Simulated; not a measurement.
**Single-point calculation of CrTe$_{2}$ (part 1 of 2)**

CrTe$_{2}$ (6 atoms in the cell), computed with DFT, PBE, dispersion d3bj, plane waves, PAW, Ueff = 3.7 eV on Cr d, spin-polarised.

The structure derives from a Materials Project entry. Figures and captions count atoms from 1; the log counts them from 0 in places.

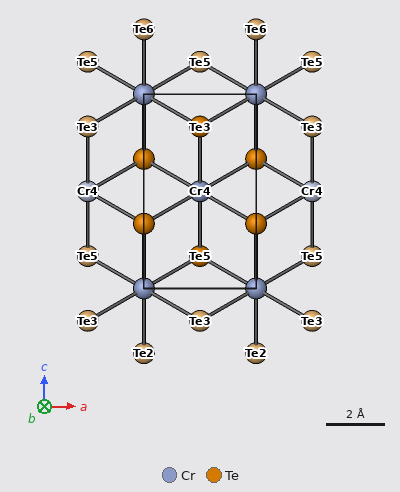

Figure 1. The input geometry (ball-and-stick view of the cell of the calculation, along the b axis; neighbours outside the cell are drawn fainter; atoms are numbered from 1 in the order of the input). Near neighbours in the crystal (not all of them lie inside the picture): Cr has 6 Te at 2.73 Å; Te has 3 Cr at 2.73 Å.

## Input
```yaml
crystal:
  lattice:
    - [-3.9186869936, 0.0, 0.0]
    - [0.0, 0.0, -5.8324336346]
    - [1.0e-10, -6.7873649718, 0.0]
  atoms:
    - { symbol: Cr, position: [0.0, -0.5, 0.0], spin: 2.0 }
    - { symbol: Te, position: [0.0, -0.2373989415, -0.3333333333] }
    - { symbol: Te, position: [-0.5, -0.7626010585, -0.1666666667] }
    - { symbol: Cr, position: [0.5, -0.5, 0.5], spin: 2.0 }
    - { symbol: Te, position: [0.5, -0.2373989415, 0.1666666667] }
    - { symbol: Te, position: [0.0, -0.7626010585, 0.3333333333] }
basis:
  ecutwfc: 300
  ecutrho_ratio: 4
kpoints:
  mp_grid: { grid: [4, 2, 2] }
hamiltonian:
  xc: pbe
  hubbard: { sites: [{ species: Cr, l: d, u_eff: 3.7 }] }
  dispersion: d3bj
scf:
  occupations: { method: gaussian, width: 0.05 }
output:
  forces: true
  stress: true
  eigenvalues: true
  populations: true
  hubbard: { sites: [{ species: Cr, l: d }] }
magnetization:
  spin_polarized: true
```

Run as:
```bash
dft run input.yaml --threads 2 --pin off --max-ram 5120MiB --backend cpu --events-out ev --progress --plain --runs-dir out
```

## What the program printed
```
Warning: basis.ecutwfc = 300 eV is below the records' recommended 420 eV, and the density's cutoff is lower with it unless basis.ecutrho_ratio is high enough to keep the records' density cutoff: compare with a run at a higher cutoff
Warning: basis.ecutrho_ratio = 4 (ecutrho = 1200 eV) is below the records' recommended 1680 eV
Cr: projections on atomic orbitals take those of the free atom [Ne] 3s2 3p6 3d5 4s1, of charge +0.00 (hamiltonian.pseudopotentials.projection_atoms); the dataset's partial waves leave at most 7.0e-7 of an orbital's norm unspanned inside its sphere
Te: projections on atomic orbitals take those of the free atom [Kr] 4d10 5s2 5p4, of charge +0.00 (hamiltonian.pseudopotentials.projection_atoms); the dataset's partial waves leave at most 7.8e-6 of an orbital's norm unspanned inside its sphere
Engine: dft, aarch64-unknown-linux-gnu
Pseudopotentials: kind: paw
Pseudopotential: Cr, paw, valence charge 14, recommended cutoff 420 eV (normal), Cr.paw
Pseudopotential: Te, paw, valence charge 16, recommended cutoff 420 eV (normal), Te.paw
Functional definition: PBE
  parameter kappa = 0.804
  parameter beta = 0.06672455060314922
  exchange = pbe_x(kappa = kappa, mu = beta*pi^2/3)
  correlation = pbe_c(beta = beta)
Crystal: 6 atoms, lattice volume = 155.128 Å³
Basis set: ecut = 300 eV, 1837 PW (Γ), exchange–correlation on 48×72×80 points (8 copies of the dense FFT grid, shifted against one another)
Bands: 58, of which v1, the nominal top of the filled ones, is band 46 counted from 1 (45 counted from 0)
Symmetry: 8 space group operations
Space group: P-3m1 (ITA 164), of the structure as read, at distance tolerance 5.4e-5 Å
Magnetic group: BNS 164.85 (UNI 1315), of the structure as read, at distance tolerance 5.4e-5 Å
k-points: 12 of 16
Non-local potential: Cr, projectors of the file, l = 0: 3, l = 1: 2, l = 2: 3, l = 3: 1
Non-local potential: Te, projectors of the file, l = 0: 2, l = 1: 2, l = 2: 2, l = 3: 2
PAW form: soft (Blöchl's): semilocal exchange-correlation on the pseudo side does not see the compensation charge
PAW one-centre angular grid: Cr, 590 points (default); XC on 64 Gauss nodes
PAW one-centre angular grid: Te, 590 points (default); XC on 64 Gauss nodes
Initial density: superposition of atomic densities (chi_scale 0.1, normalization cell)
Starting moments: Σ|m| = 4 μB on 2 of 6 sites
Initial wavefunctions: pseudopotential atomic-orbital guess
Functional: x = pbe(κ = 0.804, μ = 0.2195149727645171), c = pbe(β = 0.06672455060314922)
SCF iter   1: F=—  HF=-34674.233436 eV  |F-HF|=—  |Δ(HF+E_count)|=         —  Δρ=6.21e-2 (↑5.70e-2 ↓6.21e-2)  dr2=2.68e1  dr2_m=2.81e-1  M=4.287 μB ∫|m|=5.799 μB  β_m=1.00  ethr=3.10e-3  ⟨swp⟩=6.5  Hψ=4992  notcnv=0  defer=3
preconditioner: auto → Kerker (q_TF=auto, 2.501 Å⁻¹)  [metal: Δε(μ)=0.040 eV  Ē_g=7.912 eV  σ=0.050 eV  W_gap=0.42  n_scr=42 (ndim 8)  ℏωp=17.9 eV  f_vac=0.003  D(μ)=7.03/eV (n_scr^D=68)]
spin=Collinear: Kerker preconditioning applied to the charge; magnetization (m = ρ↑ − ρ↓) channel mixes plain (no charge-response kernel on spin).
SCF iter   2: F=—  HF=-34672.703747 eV  |F-HF|=—  |Δ(HF+E_count)|=    1.53e0  Δρ=4.77e-2 (↑4.77e-2 ↓2.78e-2)  dr2=1.61e0  dr2_m=1.87e0  M=5.258 μB ∫|m|=8.017 μB  β_m=1.00  ethr=3.10e-3  ⟨swp⟩=3.1  Hψ=2997  notcnv=0  defer=131
preconditioner: auto → Resta (q_TF=auto, 2.501 Å⁻¹)  ε∞=6.6  [insulator: Δε(μ)=0.106 eV  Ē_g=7.530 eV  σ=0.050 eV  W_gap=0.63  n_scr=42 (ndim 8)  ℏωp=17.9 eV  f_vac=0.005  D(μ)=4.34/eV (n_scr^D=34)  ε∞_Penn≈6.6]
spin=Collinear: Resta preconditioning applied to the charge; magnetization (m = ρ↑ − ρ↓) channel mixes plain (no charge-response kernel on spin).
SCF iter   3: F=—  HF=-34673.053790 eV  |F-HF|=—  |Δ(HF+E_count)|=   3.50e-1  Δρ=1.16e-2 (↑1.16e-2 ↓7.14e-3)  dr2=4.88e-1  dr2_m=3.77e-2  M=5.128 μB ∫|m|=8.552 μB  β_m=1.00  ethr=1.75e-3  ⟨swp⟩=2.6  Hψ=1731  notcnv=0  defer=131
SCF iter   4: F=—  HF=-34673.604911 eV  |F-HF|=—  |Δ(HF+E_count)|=   5.51e-1  Δρ=9.50e-3 (↑9.50e-3 ↓5.66e-3)  dr2=4.16e-1  dr2_m=6.84e-3  M=5.125 μB ∫|m|=8.568 μB  β_m=0.30  ethr=5.30e-4  ⟨swp⟩=3.0  Hψ=2724  notcnv=0  defer=123
Mixer restart at iter 4: flushing history
spin-set hold released at iteration 4 (site moments contracting): the magnetisation degrees of freedom join the quasi-Newton model from the next iteration; the mixer history was flushed
SCF iter   5: F=—  HF=-34673.898172 eV  |F-HF|=—  |Δ(HF+E_count)|=   2.93e-1  Δρ=6.99e-3 (↑6.99e-3 ↓2.20e-3)  dr2=6.30e-2  dr2_m=2.75e-2  M=5.128 μB ∫|m|=8.933 μB  β_m=0.43  ethr=4.52e-4  ⟨swp⟩=2.4  Hψ=1752  notcnv=0  defer=123
SCF iter   6: F=—  HF=-34674.146046 eV  |F-HF|=—  |Δ(HF+E_count)|=   2.48e-1  Δρ=3.32e-3 (↑2.55e-3 ↓3.32e-3)  dr2=4.14e-3  dr2_m=1.15e-2  M=5.139 μB ∫|m|=9.009 μB  β_m=0.66  ethr=6.85e-5  ⟨swp⟩=2.7  Hψ=2237  notcnv=0  defer=121
SCF iter   7: F=—  HF=-34674.291634 eV  |F-HF|=—  |Δ(HF+E_count)|=   1.46e-1  Δρ=1.59e-3 (↑1.27e-3 ↓1.59e-3)  dr2=9.83e-4  dr2_m=2.80e-3  M=5.154 μB ∫|m|=9.283 μB  β_m=0.85  ethr=4.50e-6  ⟨swp⟩=2.6  Hψ=2641  notcnv=0  defer=129
SCF iter   8: F=—  HF=-34674.295953 eV  |F-HF|=—  |Δ(HF+E_count)|=   4.32e-3  Δρ=1.03e-3 (↑1.03e-3 ↓3.38e-4)  dr2=1.21e-3  dr2_m=6.44e-4  M=5.161 μB ∫|m|=9.383 μB  β_m=0.92  ethr=1.07e-6  ⟨swp⟩=2.2  Hψ=2221  notcnv=0  defer=127
SCF iter   9: F=—  HF=-34674.296812 eV  |F-HF|=—  |Δ(HF+E_count)|=   8.59e-4  Δρ=6.76e-4 (↑6.76e-4 ↓6.20e-5)  dr2=1.00e-3  dr2_m=1.51e-4  M=5.169 μB ∫|m|=9.428 μB  β_m=0.96  ethr=1.07e-6  ⟨swp⟩=2.2  Hψ=1670  notcnv=0  defer=127
SCF iter  10: F=—  HF=-34674.296786 eV  |F-HF|=—  |Δ(HF+E_count)|=   2.56e-5  Δρ=7.48e-5 (↑7.48e-5 ↓2.97e-5)  dr2=1.45e-5  dr2_m=2.01e-6  M=5.174 μB ∫|m|=9.437 μB  β_m=0.98  ethr=1.07e-6  ⟨swp⟩=2.0  Hψ=1571  notcnv=0  defer=127
SCF iter  11: F=—  HF=-34674.296789 eV  |F-HF|=—  |Δ(HF+E_count)|=   2.87e-6  Δρ=1.81e-5 (↑1.77e-5 ↓1.81e-5)  dr2=7.80e-7  dr2_m=2.31e-7  M=5.175 μB ∫|m|=9.437 μB  β_m=0.99  ethr=1.58e-8  ⟨swp⟩=3.0  Hψ=2538  notcnv=0  defer=127
SCF iter  12: F=—  HF=-34674.296790 eV  |F-HF|=—  |Δ(HF+E_count)|=   8.96e-7  Δρ=7.71e-6 (↑7.71e-6 ↓3.62e-6)  dr2=1.54e-7  dr2_m=1.20e-8  M=5.176 μB ∫|m|=9.438 μB  β_m=1.00  ethr=8.47e-10  ⟨swp⟩=2.0  Hψ=2361  notcnv=0  defer=127
SCF iter  13: F=-34674.296790 eV  HF=-34674.296790 eV  |F-HF|=2.32e-8  |Δ(HF+E_count)|=   1.59e-8  Δρ=3.16e-6 (↑3.16e-6 ↓1.46e-6)  dr2=3.34e-8  dr2_m=1.46e-9  M=5.176 μB ∫|m|=9.438 μB  ethr=1.09e-10  ⟨swp⟩=10.0  Hψ=5319  notcnv=0
SCF 1 converged in 13 iterations: F = -34674.296790 eV  dr2 = 3.34e-8
  greatest PAW one-centre occupation: 1.000 electrons in one spin orbital (limit 2), on the Cr atom at site 3 (counted from 0), in its partial waves of l = 0
Initial density: read from a saved state, or passed on in memory by an earlier SCF of this step, an earlier step, the calling program or the single point that the run made first
Starting moments: Σ|m| = 4 μB on 2 of 6 sites; this step starts from the density that it was given
SCF iter   1: F=—  HF=-34673.062644 eV  |F-HF|=—  |Δ(HF+E_count)|=         —  Δρ=2.14e-2 (↑2.14e-2 ↓2.49e-4)  dr2=7.32e-1  dr2_m=1.64e-1  M=5.129 μB ∫|m|=8.693 μB  ethr=1.09e-6  ⟨swp⟩=1.0  Hψ=9448  notcnv=0
preconditioner: auto → Resta (q_TF=auto, 2.501 Å⁻¹)  ε∞=5.6  [insulator: Δε(μ)=0.073 eV  Ē_g=8.299 eV  σ=0.050 eV  W_gap=0.63  n_scr=42 (ndim 8)  ℏωp=17.9 eV  f_vac=0.011  D(μ)=5.27/eV (n_scr^D=42)  ε∞_Penn≈5.6]
spin=Collinear: Resta preconditioning applied to the charge; magnetization (m = ρ↑ − ρ↓) channel mixes plain (no charge-response kernel on spin).
SCF iter   2: F=—  HF=-34674.300407 eV  |F-HF|=—  |Δ(HF+E_count)|=         —  Δρ=3.58e-3 (↑3.58e-3 ↓6.14e-4)  dr2=3.38e-2  dr2_m=3.32e-3  M=5.148 μB ∫|m|=9.447 μB  ethr=1.09e-6  ⟨swp⟩=1.0  Hψ=5456  notcnv=0
SCF iter   3: F=—  HF=-34674.296856 eV  |F-HF|=—  |Δ(HF+E_count)|=   3.55e-3  Δρ=4.20e-4 (↑4.20e-4 ↓8.88e-5)  dr2=3.42e-4  dr2_m=4.57e-5  M=5.179 μB ∫|m|=9.433 μB  ethr=1.09e-6  ⟨swp⟩=1.0  Hψ=3449  notcnv=0
SCF iter   4: F=—  HF=-34674.296790 eV  |F-HF|=—  |Δ(HF+E_count)|=   6.64e-5  Δρ=3.51e-5 (↑3.51e-5 ↓2.34e-5)  dr2=4.00e-6  dr2_m=5.29e-7  M=5.176 μB ∫|m|=9.439 μB  ethr=3.72e-7  ⟨swp⟩=1.0  Hψ=2880  notcnv=0
SCF iter   5: F=-34674.296790 eV  HF=-34674.296790 eV  |F-HF|=6.55e-11  |Δ(HF+E_count)|=   1.19e-7  Δρ=1.94e-6 (↑1.94e-6 ↓1.81e-6)  dr2=7.71e-9  dr2_m=3.15e-9  M=5.176 μB ∫|m|=9.438 μB  ethr=1.09e-10  ⟨swp⟩=2.0  Hψ=3341  notcnv=0
SCF iter   6: F=-34674.296790 eV  HF=-34674.296790 eV  |F-HF|=0.00e0  |Δ(HF+E_count)|=  1.46e-10  Δρ=1.95e-6 (↑1.95e-6 ↓1.82e-6)  dr2=7.81e-9  dr2_m=3.21e-9  M=5.176 μB ∫|m|=9.438 μB  ethr=8.38e-12  ⟨swp⟩=1.0  Hψ=4422  notcnv=0
SCF 2 converged in 6 iterations: F = -34674.296790 eV  dr2 = 7.81e-9
```

The run behind this (6 atoms in its input) needed 60 s on 2 threads of Arm Neoverse V1, with a peak memory of 0.73 GiB. The host was shared with other jobs. The program was a development build.
